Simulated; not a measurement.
# NaF: density of states around the gap, and what it means for S

Villiaumite (NaF), cubic, space group Fm3̄m (No. 225); a = 4.640 Å. The bands were computed in Quantum ESPRESSO with PBE on 20 × 20 × 20 k-points. Transport follows from them with one relaxation time τ for all states and with bands that stay as they are when carriers are added.

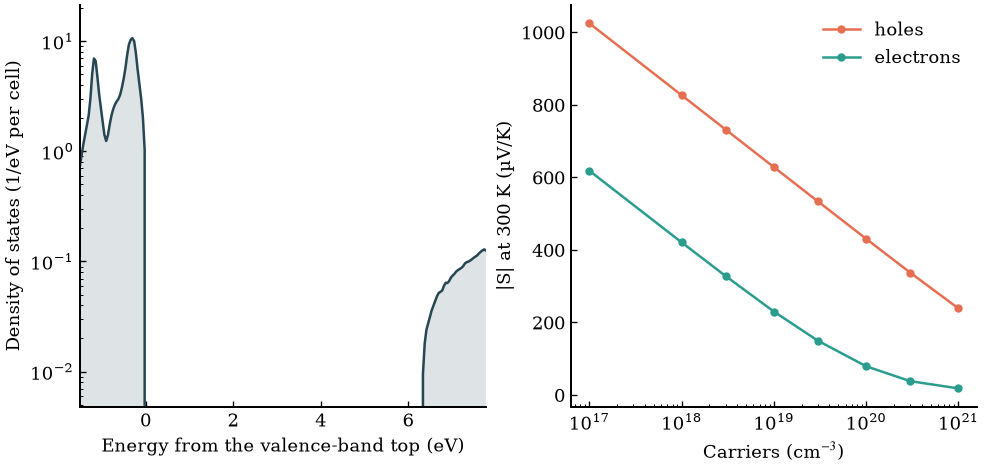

The computed gap is 6.32 eV; gaps from PBE are as a rule too small. Within 0.3 eV of the edges of the gap the cell has 1.6 states below and 0.0083 above, both spins counted. Where an edge holds more states, the same number of carriers leaves the Fermi level further out of the band, so |S| is larger for holes: 430 against 79 µV/K for electrons at 10²⁰ cm⁻³. A crystal with so wide a gap can hardly be doped like this; the curves show what its bands alone would give.

Wall times in the study that this comes from, which may hold more runs than are used here (Quantum ESPRESSO's pw.x, PBE, NaF, 2 atoms, cutoff 88 Ry), all on 4 MPI ranks of Arm Neoverse V1, shared host:

| run | k-mesh | dense mesh | wall time |
| --- | --- | --- | --- |
| SCF | 8×8×8 | – | 4.2 s |
| states at fixed density | 20×20×20 | 20×20×20 | 18 s |
| bands at fixed density | – | – | 8.8 s |

Each time is that of one step. Some steps read the files of earlier runs, which need not all be listed here.

[This study's Quantum ESPRESSO runs used version 7.5.]
